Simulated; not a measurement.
# SiH2 (singlet): B2PLYP, RKS PBE0, RPA-PBE over a scan of the distance Si1–H2, cc-pVDZ, part 3 of 3

Gaussian basis; cc-pVDZ, all electrons in the functionals, frozen cores in the correlation of double hybrids and RPA. Earlier steps stand in the parts before.

**32. RPA-PBE, 3.293 Å**

in.yaml reads:

```yaml
crystal:
  periodic: [false, false, false]
  atoms:
    - {symbol: Si, position_ang: [0.000000, -0.112883, 0.042287]}
    - {symbol: H, position_ang: [0.000000, 2.190982, -2.310595]}
    - {symbol: H, position_ang: [0.000000, 0.954421, 1.132299]}
basis:
  gaussian: {orbitals: cc-pVDZ}
magnetization: {spin_polarized: true, initial_magnetization: 0}
hamiltonian: {xc: {name: PBE}}
correlation: {method: rpa, electrons: outside_noble_gas}
```

Command:

```sh
dft run in.yaml --threads 1 --pin off --events-out ev --progress --plain --max-ram 2393MiB
```

Log, cut to the lines that bear on the results:

```text
Functional definition: PBE
  name "PBE"
  cite "Perdew, Burke & Ernzerhof, Phys. Rev. Lett. 77, 3865 (1996) doi:10.1103/PhysRevLett.77.3865"
  parent pbe
[...]
274 factors; integrals over basis functions are off by at most 1.0e-3 eV
[...]
mean field -7900.42309728 eV, -290.3351937261 hartree, gradient 2.9e-6 eV, S^2 0.768769; 13 other end points of the search recorded, 0 dependent functions left out
5 core orbitals not correlated: weight in the atoms' cores, before any rotation towards them, 1.000 or more for the frozen orbitals, at most 0.000 for the correlated occupied ones
reference -7888.92299315 eV, -289.9125726941 hartree; 3, 3 occupied and 20, 20 virtual orbitals, 274 factors
Total energy: -7893.82248195 eV, -290.0926255865 hartree
```

Wall time 3.5 s (1 thread of Arm Neoverse V1, shared host).

From the report: ⟨S²⟩ of the determinant 0.769 (pure singlet: 0.00). The determinant is far from a pure spin state, so its energy mixes those of several spin states (harmless only where they are near-degenerate, as at dissociation).

From 1.526 Å: +72.3 kcal/mol.

**33. RPA-PBE, 4.139 Å**

in.yaml reads:

```yaml
crystal:
  periodic: [false, false, false]
  atoms:
    - {symbol: Si, position_ang: [0.000000, -0.132702, 0.062528]}
    - {symbol: H, position_ang: [0.000000, 2.763046, -2.894830]}
    - {symbol: H, position_ang: [0.000000, 0.934602, 1.152540]}
basis:
  gaussian: {orbitals: cc-pVDZ}
magnetization: {spin_polarized: true, initial_magnetization: 0}
hamiltonian: {xc: {name: PBE}}
correlation: {method: rpa, electrons: outside_noble_gas}
```

The command is unchanged.

Log, cut to the lines that bear on the results:

```text
Functional definition: PBE
  name "PBE"
  cite "Perdew, Burke & Ernzerhof, Phys. Rev. Lett. 77, 3865 (1996) doi:10.1103/PhysRevLett.77.3865"
  parent pbe
[...]
274 factors; integrals over basis functions are off by at most 1.1e-3 eV
[...]
mean field -7900.25275009 eV, -290.3289335822 hartree, gradient 2.8e-6 eV, S^2 0.988114; 12 other end points of the search recorded, 0 dependent functions left out
5 core orbitals not correlated: weight in the atoms' cores, before any rotation towards them, 1.000 or more for the frozen orbitals, at most 0.000 for the correlated occupied ones
reference -7889.15780568 eV, -289.9212018957 hartree; 3, 3 occupied and 20, 20 virtual orbitals, 274 factors
Total energy: -7893.77328139 eV, -290.0908174993 hartree
```

Wall time 3.9 s (1 thread of Arm Neoverse V1, shared host).

From the report: ⟨S²⟩ of the determinant 0.988 (pure singlet: 0.00). The determinant is far from a pure spin state, so its energy mixes those of several spin states (harmless only where they are near-degenerate, as at dissociation).

From 1.526 Å: +73.5 kcal/mol.

**34. RPA-PBE, 5.175 Å**

in.yaml reads:

```yaml
crystal:
  periodic: [false, false, false]
  atoms:
    - {symbol: Si, position_ang: [0.000000, -0.156972, 0.087314]}
    - {symbol: H, position_ang: [0.000000, 3.463587, -3.610276]}
    - {symbol: H, position_ang: [0.000000, 0.910332, 1.177326]}
basis:
  gaussian: {orbitals: cc-pVDZ}
magnetization: {spin_polarized: true, initial_magnetization: 0}
hamiltonian: {xc: {name: PBE}}
correlation: {method: rpa, electrons: outside_noble_gas}
```

The command is unchanged.

Log, cut to the lines that bear on the results:

```text
Functional definition: PBE
  name "PBE"
  cite "Perdew, Burke & Ernzerhof, Phys. Rev. Lett. 77, 3865 (1996) doi:10.1103/PhysRevLett.77.3865"
  parent pbe
[...]
272 factors; integrals over basis functions are off by at most 1.1e-3 eV
[...]
mean field -7900.23297210 eV, -290.3282067544 hartree, gradient 2.4e-10 eV, S^2 1.003481; 11 other end points of the search recorded, 0 dependent functions left out
5 core orbitals not correlated: weight in the atoms' cores, before any rotation towards them, 1.000 or more for the frozen orbitals, at most 0.000 for the correlated occupied ones
reference -7889.16367612 eV, -289.9214176302 hartree; 3, 3 occupied and 20, 20 virtual orbitals, 272 factors
Total energy: -7893.77308390 eV, -290.0908102419 hartree
```

Wall time 6.5 s (1 thread of Arm Neoverse V1, shared host).

From the report: ⟨S²⟩ of the determinant 1.003 (pure singlet: 0.00). The determinant is far from a pure spin state, so its energy mixes those of several spin states (harmless only where they are near-degenerate, as at dissociation).

From 1.526 Å: +73.5 kcal/mol.

**35. Against the wave-function levels**

The yardstick is full CI for this spin, exact in this basis with these frozen cores. It comes from earlier runs at the same points. Energies in kcal/mol, counted from 1.526 Å; blanks weren't run or aren't comparable.

```
   level  1.223 Å  1.341 Å  1.526 Å  1.673 Å  1.850 Å  2.123 Å  2.461 Å  2.789 Å  3.293 Å  4.139 Å  5.175 Å
     FCI     27.1      8.6      0.0      2.7     11.1     27.4     45.7     58.4     68.8     73.5     74.1
  B2PLYP     27.2      8.8      0.0      2.6     11.2     28.4     51.0     64.0     71.7     74.7     75.2
RKS PBE0     27.9      9.1      0.0      2.4     10.8     27.8     49.1     66.8     87.6    108.2    119.5
 RPA-PBE     27.8      8.9      0.0      2.5     10.7     27.0     46.0     61.6     72.3     73.5     73.5
```

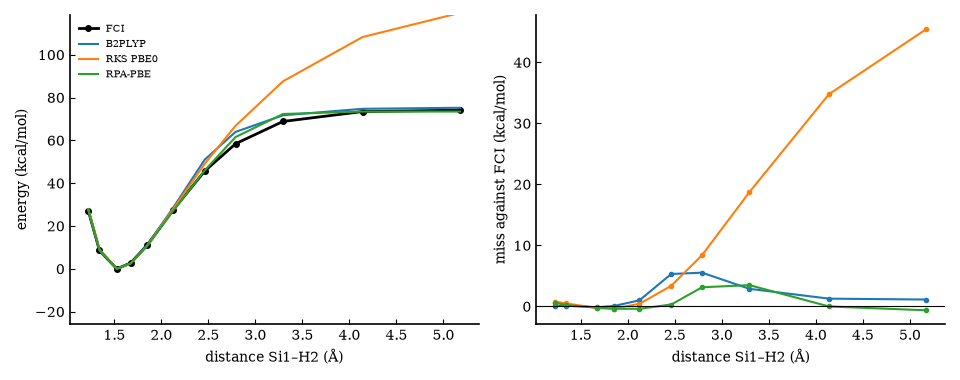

Left: the curves (the axis may cut off levels that run far away). Right: misses against FCI, in the same colours.

Largest miss and mean time a point (FCI took 5.3 s a point; shared hosts):

```
   level  largest miss (kcal/mol)    where  time a point
  B2PLYP                     +5.5  2.789 Å         2.2 s
RKS PBE0                    +45.5  5.175 Å        0.34 s
 RPA-PBE                     +3.5  3.293 Å         2.4 s
```

**36. Results**

The summary covers parts 1 to 3.

| quantity | value |
| --- | --- |
| span of the FCI curve | 74.1 kcal/mol |
| largest miss, B2PLYP | +5.5 kcal/mol (2.789 Å) |
| largest miss, RKS PBE0 | +45.5 kcal/mol (5.175 Å) |
| largest miss, RPA-PBE | +3.5 kcal/mol (3.293 Å) |

Of the functionals, RPA-PBE keep the smallest largest miss at the points compared (at most 3.5 kcal/mol) and RKS PBE0 strays most (45.5 kcal/mol, at 5.175 Å). B2PLYP, RPA-PBE clearly break the spin symmetry at some points (⟨S²⟩ up to 1.01 above the pure value), so energy there is bought with a mixed spin. Functionals and the yardstick converge differently with the basis, so part of each miss in cc-pVDZ is the basis.
